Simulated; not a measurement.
# A sum rule for SrCl₂

SrCl₂, cubic, space group Fm3̄m (No. 225), a = 6.977 Å. The run used PBE, from independent transitions between the bands, on a mesh of 8 × 8 × 8 k-points, with Gaussian lines of 0.25 eV full width.

By the Kramers–Kronig relation, ε₂ at all energies fixes ε₁ at zero, which with the ions held still is ε∞.

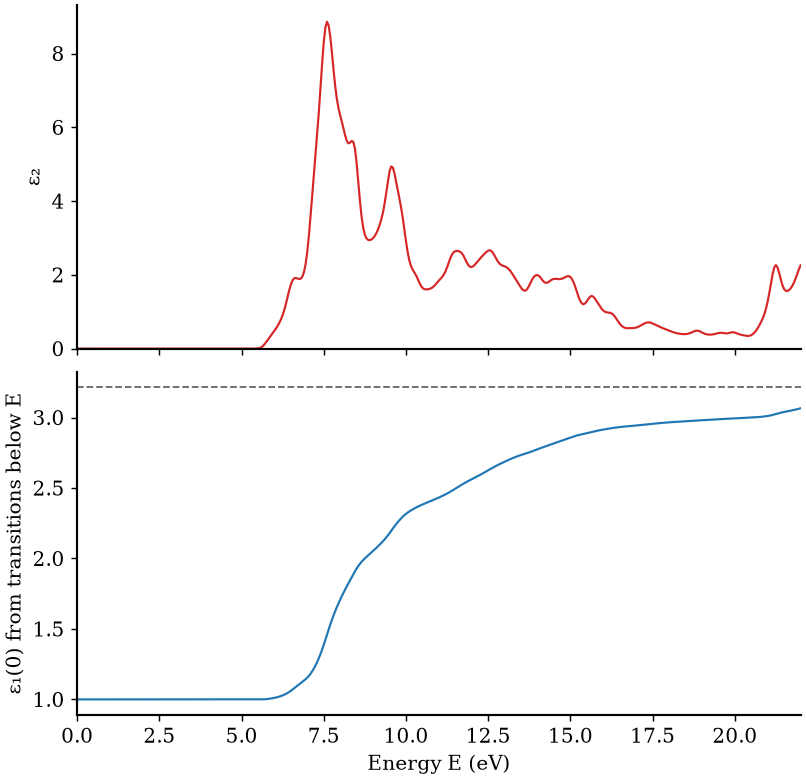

The lower curve adds up the transitions by ε₁(0) = 1 + (2/π) ∫ ε₂(E)/E dE, from zero to the energy on the axis. The dashed line marks where the run's own curve of ε₁ starts, 3.21. Half of what exceeds 1 is reached at 9.2 eV; transitions above 12 eV add 0.65. The integral ends at 3.07, so a small part comes from transitions beyond the plot. Weighted with E instead of 1/E, the same integral counts electrons: up to 22 eV it comes to 14.8 electrons for each SrCl₂.

Without local fields ε∞ as a rule comes out larger than with them. The attraction between electron and hole is left out; with a gap this wide it binds excitons that shape the first part of a measured spectrum. Since PBE tends to underestimate gaps, a measured ε∞ is probably lower.

Values given without a source come from calculations.

Run time: 2.6 s on 4 threads of AMD EPYC 9R45 (Zen 5), shared host (SCF and optical response, PBE, SrCl2, 3 atoms, k-mesh 6×6×6, cutoff 420 eV, dense mesh 8×8×8).
